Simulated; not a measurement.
# Magnetic order in a calculation of NiPtF₆

NiPtF₆ (space group R3̄, No. 148). Collinear spins, PBEsol+U. Red arrows stand for moments up, blue ones for moments down; the arrows' direction in space is only a way to draw them. Other atoms are drawn small. Thin lines mark a cell that repeats in the calculation.

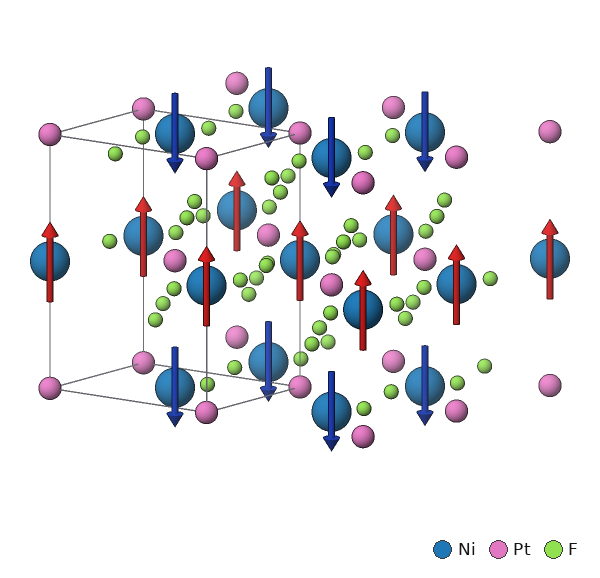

The Ni atoms carry 1.75 μB each, as the program attributes them to the atoms. Counted once each, as many moments point up as down, so the order is antiferromagnetic; the picture shows some atoms more than once. Seen from any one Ni atom, of the 6 Ni at 4.93 Å, 2 are parallel and 4 antiparallel; of the 6 Ni at 5.38 Å, 2 are parallel and 4 antiparallel. Whether this order is the lowest in energy takes runs of other orders to tell.

Run time: 73 s on 4 threads of Arm Neoverse V1, shared host (SCF, PBEsol+U, spin-polarised, NiPtF6, 16 atoms, k-mesh 8×4×8, cutoff 420 eV).
